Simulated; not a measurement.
# Heat capacity of HfTc from its phonons

HfTc (space group Pm3̄m, No. 221), with a = 3.227 Å. The phonons behind the curve were computed with PBEsol from force constants that density-functional perturbation theory gave on 4 × 4 × 4 wavevectors (a plane-wave cutoff of 500 eV and 16 × 16 × 16 k-points), at the computed lattice constants.

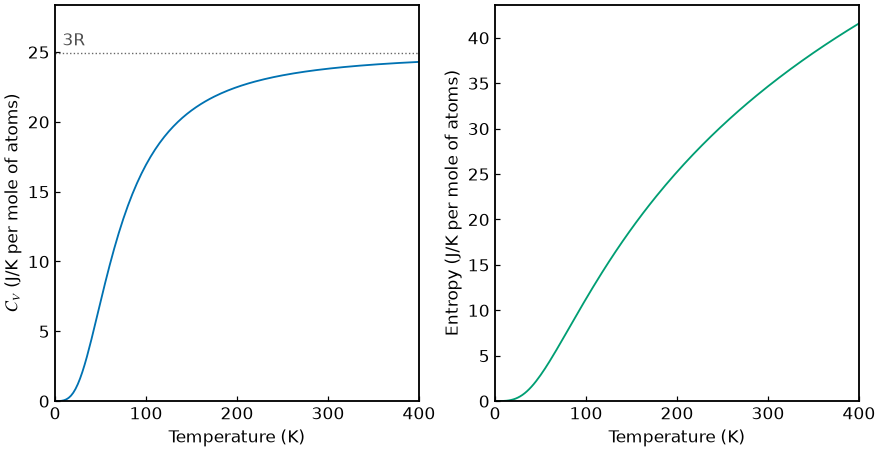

At 300 K the heat capacity is 23.8 J/K per mole of atoms, 95 % of the classical 3R = 24.9. It passes half of the classical value at 72 K. The highest phonon frequency is 205 cm⁻¹, which corresponds to 296 K: far below that temperature the stiffest modes are hardly excited. The vibrational entropy at 300 K is 34.6 J/K per mole of atoms. All of this is harmonic, at constant volume.

Run time: 20 min on 4 threads of Arm Neoverse V1, shared host (DFPT phonons, PBEsol, HfTc, 2 atoms, k-mesh 16×16×16, cutoff 500 eV, q-mesh 4×4×4).
